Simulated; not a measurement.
## ScF3 (Pm-3m):H_i (+1), local modes and isotope shifts

Which modes are local to H_i in ScF3 (Pm-3m), and how do they shift with mass?

Calculated with an electronic-structure code; plane-wave PAW DFT, LDA; finite-displacement force constants among the atoms nearest to a defect, the others at rest.

## 1. Starting point

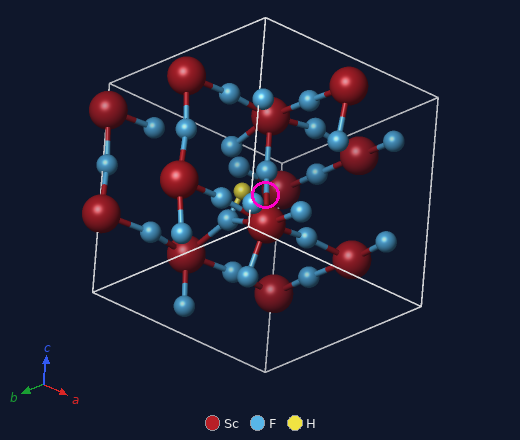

The cell as given, from a free direction (scandium red, fluorine blue, hydrogen yellow). A ring marks the centre wherever it is empty. Bonds to atoms that aren't drawn are left out. Some periodic images of atoms are drawn too.

The cell holds 33 atoms: 8 Sc, 24 F and 1 H. Its edges and angles: a = 7.946 Å, b = 7.946 Å, c = 7.946 Å, α = 90.0°, β = 90.0°, γ = 90.0°. It derives from ScF3 (space group Pm-3m). Nearest the centre at fractional (0.500, 0.500, 0.125): F19 at 0.96 Å, Sc25 at 1.19 Å, H33 at 1.40 Å, F12 at 1.92 Å, F30 at 2.13 Å, F14 at 2.13 Å, F4 at 2.49 Å, F23 at 3.00 Å. The cell carries charge +1.

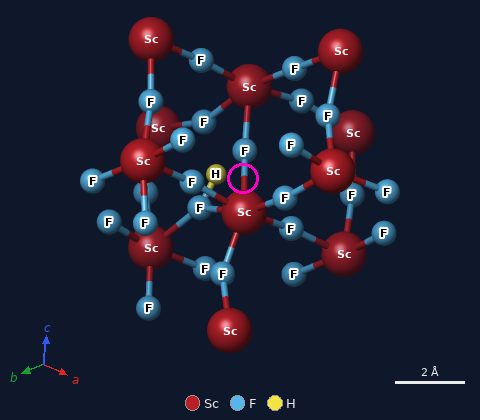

The atoms within 5 Å of the centre. A ring marks the centre wherever it is empty.

The cell's shortest repeat is 7.9 Å. The defect is built on the structure that the defect-free cell relaxes to from random displacements, which lies below the symmetric one at these k-points.

## 2. Vibrational modes, charge +1

Forces under small displacements give the force constants. A mode that lives on the defect needs only the atoms around it, at up to six displacements each.

The 5 atoms nearest to the defect's light atom are displaced in turn, the others stay at rest.

File phon.qp1/input.yaml:

```yaml
crystal:
  lattice:
    - [5.61880952, 3.24402122, 4.58774465]
    - [-5.61880952, 3.24402122, 4.58774465]
    - [0.0, -6.48804235, 4.58774471]
  atoms:
    - { symbol: Sc, position: [-0.00143422344, -0.01798921787, -0.00513333006] }
    - { symbol: F, position: [0.2537144434, -0.02009633722, 0.50304202044] }
    - { symbol: F, position: [0.0170988827, 0.48493626458, 0.25103733014] }
    - { symbol: F, position: [0.48589645128, 0.23564793939, -0.04401123467] }
    - { symbol: Sc, position: [0.00116679802, -0.00638162958, 0.49522884743] }
    - { symbol: F, position: [0.252390159, -0.05390886867, 0.99262552983] }
    - { symbol: F, position: [0.02845320128, 0.47400626227, 0.75301378901] }
    - { symbol: F, position: [0.50119476017, 0.25892718951, 0.50047212823] }
    - { symbol: Sc, position: [-0.00104223913, 0.48312475684, 0.00053421106] }
    - { symbol: F, position: [0.25503215824, 0.50001060809, 0.51572110841] }
    - { symbol: F, position: [0.02303795695, 0.99841946606, 0.2432650988] }
    - { symbol: F, position: [0.50408062027, 0.73670250158, 0.08138275482] }
    - { symbol: Sc, position: [0.00114142585, 0.49287306926, 0.50204439915] }
    - { symbol: F, position: [0.25552105997, 0.49790488637, 1.01657712821] }
    - { symbol: F, position: [0.01977058326, 1.00628182111, 0.74620162578] }
    - { symbol: F, position: [0.50446672717, 0.75360474332, 0.4379994092] }
    - { symbol: Sc, position: [0.49704319711, -0.01093722228, -0.00593193685] }
    - { symbol: F, position: [0.74879739023, -0.01666752338, 0.50512733324] }
    - { symbol: F, position: [0.50705968221, 0.51050881429, 0.24487580629] }
    - { symbol: F, position: [0.9724565084, 0.2335983113, -0.00258440006] }
    - { symbol: Sc, position: [0.50109926708, 0.00481075312, 0.49077328594] }
    - { symbol: F, position: [0.7438684872, -0.0376041285, 0.99469505606] }
    - { symbol: F, position: [0.49433607632, 0.56575181279, 0.75274133902] }
    - { symbol: F, position: [0.97819146169, 0.24331770288, 0.48329999009] }
    - { symbol: Sc, position: [0.49754360205, 0.47435711333, -0.02298843747] }
    - { symbol: F, position: [0.7487518573, 0.49814802671, 0.53766104589] }
    - { symbol: F, position: [0.49947687751, 1.0451636841, 0.23855003155] }
    - { symbol: F, position: [0.97551835568, 0.73114710573, -0.01335576804] }
    - { symbol: Sc, position: [0.50246339235, 0.50920297788, 0.50577789458] }
    - { symbol: F, position: [0.74140830834, 0.48873428125, 1.00878733417] }
    - { symbol: F, position: [0.50099747471, 0.97810655923, 0.74386425922] }
    - { symbol: F, position: [0.98325549262, 0.74153894858, 0.48550536916] }
    - { symbol: H, position: [0.50666911593, 0.66123955712, 0.19551058688] }
  host:
    repeats: [1, 1, 1]
    atoms:
      - { symbol: Sc, position: [-0.00044821, 0.00075206, 0.00011457] }
      - { symbol: F, position: [0.25007983, 0.00931709, 0.52247287] }
      # ... 30 more atoms of the perfect host
total_charge: 1
basis:
  ecutwfc: 420
  xc_grid: 2
hamiltonian:
  xc: lda
kpoints:
  mp_grid: { grid: [1, 1, 1] }
scf:
  occupations: { method: fermi_dirac, width: 0.01 }
  max_iter: 80
output: {}
checkpoint:
  read: "../qp1.relax_smeared.run"
  write: "../phon.qp1.run"
  compress: false
  write_wavefunctions: false
  write_every: 100000
phonons:
  supercell: [1, 1, 1]
  displaced_sites: [11, 15, 18, 24, 32]
```

Started as:

```
$ dft run input.yaml --threads 4 --pin off --max-ram 7536MiB --backend cpu --events-out ev --progress --plain --runs-dir out
```

Numbers of over 12 decimals in the logs are rounded to 6 here.

Log:

```text
[... repeated set-up lines and file paths are left out, and long positions are rounded to six places ...]
Engine: dft, x86_64-unknown-linux-gnu
Pseudopotentials: kind: paw
Pseudopotential: Sc, paw, valence charge 11, recommended cutoff 420 eV (normal), Sc.paw
Pseudopotential: F, paw, valence charge 7, recommended cutoff 420 eV (normal), F.paw
Pseudopotential: H, paw, valence charge 1, recommended cutoff 420 eV (normal), H.paw
Functional definition: SPW92
  exchange = slater_x
  correlation = pw_c
Crystal: 33 atoms, lattice volume = 501.740 Å³
Basis set: ecut = 420 eV, 9795 PW (Γ), exchange–correlation on 108×108×108 points (8 copies of the dense FFT grid, shifted against one another)
Bands: 161, of which v1, the nominal top of the filled ones, is band 128 counted from 1 (127 counted from 0)
Symmetry: 1 space group operations
k-points: 1
Non-local potential: Sc, projectors of the file, l = 0: 3, l = 1: 2, l = 2: 3, l = 3: 1
Non-local potential: F, projectors of the file, l = 0: 2, l = 1: 2, l = 2: 1
Non-local potential: H, projectors of the file, l = 0: 2, l = 1: 1
PAW form: soft (Blöchl's): semilocal exchange-correlation on the pseudo side does not see the compensation charge
PAW frozen core: Sc, regenerated for the run's functional, and the local potential with it (the file was generated under x = pbe(κ = 0.804, μ = 0.219515), c = pbe(β = 0.066725))
PAW frozen core: F, regenerated for the run's functional, and the local potential with it (the file was generated under x = pbe(κ = 0.804, μ = 0.219515), c = pbe(β = 0.066725))
PAW one-centre angular grid: Sc, 590 points (default); XC on 64 Gauss nodes
PAW one-centre angular grid: F, 110 points (default); XC on 64 Gauss nodes
PAW one-centre angular grid: H, 110 points (default); XC on 64 Gauss nodes
Initial density: read from a saved state, or passed on in memory by an earlier SCF of this step, an earlier step, the calling program or the single point that the run made first
Stability of the state it starts from, as read at its close in the unpolarized treatment: not read negative (Ritz values of 1 − χ₀K, real part plus size of imaginary part, from 1.0 to 1.4, by its mixing steps under no symmetry)
Initial wavefunctions: those read from a saved state, or passed on in memory by an earlier step or the calling program
Functional: x = slater, c = lda
iter 1 solved again at ethr=1.46e-11 eV; its pass at ethr=3.10e-3 eV (dr2=3.73e-8 eV) is discarded
SCF iter   1: F=—  HF=-35839.538628 eV  |F-HF|=—  |Δ(HF+E_count)|=         —  Δρ=3.21e-6  dr2=3.76e-8  ethr=1.46e-11  ⟨swp⟩=3.0  Hψ=457  notcnv=0
preconditioner: auto → Resta (q_TF=auto, 2.439 Å⁻¹)  ε∞=3.3  [insulator: Δε(μ)=5.893 eV  Ē_g=17.031 eV  σ=0.010 eV  W_gap=1.00  n_scr=122 (ndim 8)  ℏωp=25.7 eV  f_vac=0.278  D(μ)=0.00/eV (n_scr^D=0)  ε∞_Penn≈3.3]
SCF iter   2: F=—  HF=-35839.538628 eV  |F-HF|=—  |Δ(HF+E_count)|=   2.13e-9  Δρ=1.09e-6  dr2=7.71e-9  ethr=1.46e-11  ⟨swp⟩=2.0  Hψ=255  notcnv=0
SCF iter   3: F=—  HF=-35839.538628 eV  |F-HF|=—  |Δ(HF+E_count)|=   2.02e-9  Δρ=5.96e-7  dr2=3.43e-9  ethr=3.01e-12  ⟨swp⟩=2.0  Hψ=235  notcnv=0
SCF iter   4: F=—  HF=-35839.538628 eV  |F-HF|=—  |Δ(HF+E_count)|=   2.26e-9  Δρ=4.12e-7  dr2=5.02e-10  ethr=1.34e-12  ⟨swp⟩=2.0  Hψ=241  notcnv=0
SCF iter   5: F=-35839.538628 eV  HF=-35839.538628 eV  |F-HF|=2.91e-11  |Δ(HF+E_count)|=  1.09e-10  Δρ=1.04e-7  dr2=2.11e-11  ethr=1.00e-12  ⟨swp⟩=4.0  Hψ=619  notcnv=0
SCF 1 converged in 5 iterations: F = -35839.538628 eV  dr2 = 2.11e-11
[...]
SCF 2 converged in 10 iterations: F = -35839.538554 eV  dr2 = 1.02e-12
[...]
SCF 3 converged in 4 iterations: F = -35839.538574 eV  dr2 = 3.26e-12
[...]
SCF 4 converged in 10 iterations: F = -35839.538561 eV  dr2 = 1.19e-12
[...]
SCF 5 converged in 4 iterations: F = -35839.538573 eV  dr2 = 4.91e-12
[...]
SCF 6 converged in 10 iterations: F = -35839.538583 eV  dr2 = 1.12e-12
[...]
SCF 7 converged in 4 iterations: F = -35839.538544 eV  dr2 = 4.46e-12
[...]
SCF 8 converged in 9 iterations: F = -35839.538604 eV  dr2 = 2.57e-12
[...]
SCF 9 converged in 4 iterations: F = -35839.538590 eV  dr2 = 4.21e-12
[...]
SCF 10 converged in 9 iterations: F = -35839.538570 eV  dr2 = 4.85e-12
[...]
SCF 11 converged in 4 iterations: F = -35839.538567 eV  dr2 = 4.72e-12
[...]
SCF 12 converged in 9 iterations: F = -35839.538610 eV  dr2 = 9.32e-13
[...]
SCF 13 converged in 4 iterations: F = -35839.538616 eV  dr2 = 2.70e-12
[...]
SCF 14 converged in 9 iterations: F = -35839.538607 eV  dr2 = 1.29e-12
[...]
SCF 27 converged in 4 iterations: F = -35839.538603 eV  dr2 = 3.45e-12
[...]
SCF 28 converged in 9 iterations: F = -35839.538579 eV  dr2 = 3.69e-12
[...]
SCF 29 converged in 4 iterations: F = -35839.538593 eV  dr2 = 3.26e-12
[...]
SCF 30 converged in 9 iterations: F = -35839.538605 eV  dr2 = 2.08e-12
[...]
SCF 31 converged in 4 iterations: F = -35839.538607 eV  dr2 = 3.12e-12
SCF converged after 5 iterations
Free energy (F): -35839.538628 eV
Harris-Foulkes:  -35839.538628 eV  (|F-HF|=2.91e-11)
Internal energy: -35839.538628 eV  (E = F + TS)
E sigma→0 (E₀):  -35839.538628 eV
Fermi energy:    2.980771 eV
--- Per-component energies (eV) ---
  E_band       = -3119.991813
  E_kinetic    = 7021.408004
  E_local      = -26451.632024  (includes V_loc(G=0)·N_el)
  E_nonlocal   = 2458.500129
  E_hartree    = 9914.925809
  E_xc         = -2702.364859
  E_vxc        = -3458.872774  (∫ρ·V_xc dr)
  E_paw        = -11764.577083  (= ΣΔE_a)
  E_vpaw       = -2519.294827  (= ΣTr[D̂ρ^β])
  E_aug_tail   = 0.047901  (compensation charges beyond the density's cutoff)
  E_ewald      = -14321.003929
  E_core_change = 5.157423  (= ΣΔE_core)
  E_smearing   = -0.000000  (= −TS)
  E_closure    = -0.000000  (closes the sum)
  E_deformation_potential = 10.993910  (in the stress; not in F)
  Σ components = -35839.538628   (vs F -35839.538628, Δ=0.00e0)
--- Forces (eV/Å), atoms counted from 1 ---
  atom   1  Sc     0.00046970    -0.00035703    -0.00027430
  atom   2  F     -0.00005149    -0.00056793     0.00009370
  [... 1 atom left out ...]
  atom   4  F      0.00034818    -0.00008739    -0.00059830
  [... 7 atoms left out ...]
  atom  12  F      0.00282746     0.00066009    -0.00120392
  [... 1 atom left out ...]
  atom  14  F     -0.00023330     0.00055115    -0.00163782
  [... 1 atom left out ...]
  atom  16  F      0.00174782    -0.00024935    -0.00087980
  [... 2 atoms left out ...]
  atom  19  F      0.00213292    -0.00272475    -0.00035354
  [... 3 atoms left out ...]
  atom  23  F      0.00109296     0.00013617     0.00034353
  [... 1 atom left out ...]
  atom  25  Sc    -0.00386194    -0.00237819     0.00786052
  [... 3 atoms left out ...]
  atom  29  Sc    -0.00049993     0.00146591    -0.00040456
  atom  30  F      0.00081258     0.00024287     0.00023563
  [... 2 atoms left out ...]
  atom  33  H     -0.00239439     0.00262901    -0.00365769
  max |Σ_I F_I| component: 1.37e-6 eV/Å
--- Band table (eV) ---
  k-point 0: bands = ["-46.2404", "-45.8968", "-45.8924", "-45.6207", [... 153 left out ...] "8.0311", "8.1665", "8.2046", "8.4275"]
--- Phonons: 30 displaced members + reference (amplitude 0.0025 Å, Σ member SCF iterations 198) ---
  symmetry images taken by strict's conditions (phonons.symmetry_images: auto; settled by no image being taken that strict refuses)
  force constants formed among 5 of 33 sites (F 11, F 15, F 18, Sc 24, H 32); the other 28 at rest. The modes move the named sites alone.
  the frequencies, the zero-point energy and the sums are of the block with the acoustic sum rule laid on its rows. Row sums over every site: 1.4e-4 eV/Å² at the most
  transpose residual: 2.2e-4 eV/Å²
  largest component of a force at the reference: 7.9e-3 eV/Å on a named site, 2.4e-3 eV/Å on a site at rest
  frequencies among the named sites at Γ of the cell (cm⁻¹): 134.78 142.14 159.10 165.89 211.37 248.09 321.11 330.21 351.49 384.64 465.97 607.34 937.20 1055.69 1866.93
  unstable modes among the named sites: 0
  frequencies as built, with no sum rule (cm⁻¹): 134.78 142.14 159.10 165.90 211.38 248.09 321.11 330.21 351.49 384.64 465.97 607.34 937.20 1055.69 1866.93
  zero-point energy: 0.457624 eV/cell   skipped modes (ω ≤ 0): 0
  not written: the harmonic force-constant file, the file of eigenvectors (these modes' are written with the force constants), the density of states and the dispersion, which are of every site
```

The job ended after 21 s (4 threads of Intel Xeon 6975P-C (Granite Rapids), shared host; peak memory 0.62 GiB).

In the SCF lines HF is the Harris–Foulkes energy and dr2 the Hartree energy of the density residual, in eV; the loop may stop once dr2 is under the threshold and the program's other checks hold. Hψ counts applications of the Hamiltonian.

Frequencies (cm⁻¹): 135, 142, 159, 166, 211, 248, 321, 330, 351, 385, 466, 607, 937, 1056, 1867.

The highest modes, neighbours within 0.3 cm⁻¹ together, with the atoms that hold the largest share of the mass-weighted motion:

| mode (cm⁻¹) | modes | mostly on | share |
| --- | --- | --- | --- |
| 1867 | 1 | H33 | 0.95 |
| 1056 | 1 | H33 | 0.95 |
| 937 | 1 | H33 | 0.96 |
| 607 | 1 | 2 F atoms | 0.95 |
| 466 | 1 | F16 | 0.79 |
| 385 | 1 | 3 F atoms | 0.62 |
| 351 | 1 | Sc25 | 0.98 |
| 330 | 1 | Sc25 | 0.63 |
| 321 | 1 | Sc25 | 0.68 |
| 248 | 1 | 3 F atoms | 0.79 |
| 211 | 1 | 2 F atoms | 0.94 |
| 166 | 1 | F16 | 0.86 |

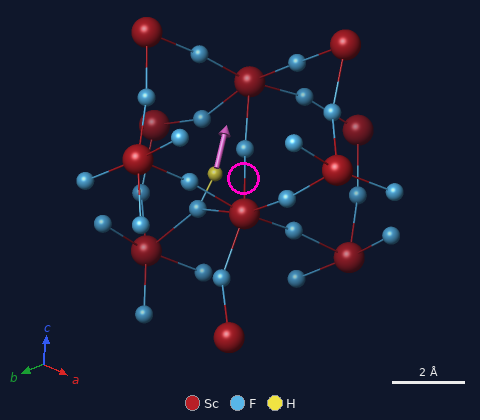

Displacements in the mode at 1867 cm⁻¹; arrows are exaggerated. A ring marks the centre wherever it is empty.

The same force constants with one atom's mass changed (harmonic; one of equivalent atoms and modes; a selection: the three modes with most weight on each atom were tried, and rows pass where the shift fits the atom's share). 0.113 u is the muon, whose zero-point motion makes the harmonic value poor.

| atom | mass (u) | new mass (u) | mode (cm⁻¹) | with the new mass (cm⁻¹) | old over new |
| --- | --- | --- | --- | --- | --- |
| H33 | 1.008 | 0.113 | 1867 | 5455 | 0.342 |
| H33 | 1.008 | 0.113 | 1056 | 3083 | 0.342 |
| H33 | 1.008 | 0.113 | 937 | 2743 | 0.342 |
| H33 | 1.008 | 2.014 | 1867 | 1354 | 1.379 |
| H33 | 1.008 | 2.014 | 1056 | 770 | 1.372 |
| H33 | 1.008 | 2.014 | 937 | 677 | 1.384 |
| H33 | 1.008 | 3.016 | 1867 | 1136 | 1.644 |
| H33 | 1.008 | 3.016 | 1056 | 660 | 1.601 |
| H33 | 1.008 | 3.016 | 937 | 565 | 1.659 |

## 3. Results

- atoms displaced: 5
- highest modes: 1867, 1056, 937, 607 cm⁻¹
- highest mode lies on: H33, share 0.95

The highest mode among the displaced atoms lies at 1867 cm⁻¹, with a share of 0.95 on H33. More than 3 % above the host's highest zone-centre mode (690 cm⁻¹, from a linear-response run of the host's unit cell, which may be at another functional or a lower cutoff, so it is good to some per cent) lie 1867 cm⁻¹ (H33), 1056 cm⁻¹ (H33), 937 cm⁻¹ (H33). A mode above the host's spectrum can't spread into the crystal, and holding atoms can only lower the highest mode, so that one is local unless the host has higher modes off the zone centre. In the relaxed cell the nearest neighbours of H33 are F12 at 1.09 Å, F19 at 1.26 Å and F16 at 2.06 Å. Deuterium moves the 1867 cm⁻¹ mode to 1354 cm⁻¹, a ratio of 1.379 against √2 = 1.414 for a hydrogen on a fixed wall. These values are harmonic: anharmonicity lowers a free stretch of hydrogen by some per cent, and for hydrogen in a short hydrogen bond or a bridge it is much larger. Limits: harmonic modes at zero temperature, the far atoms held, one cell of 33 atoms sampled at the zone centre, and LDA's own bond lengths, which move frequencies by a few per cent.

[Logs are printed without paths, hosts, clocks, repeated set-up lines and the standing remarks that a program may print on its own settings, such as how far it seeks lower states.]

[Hosts, paths, dates, database ids (printed as entryN), source tags and the programs' standing remarks are cut or masked in the printed files.]

[For some hosts the program warned that the k-mesh of the response run may be too coarse for force constants and the static dielectric constant; such warnings are not shown here.]
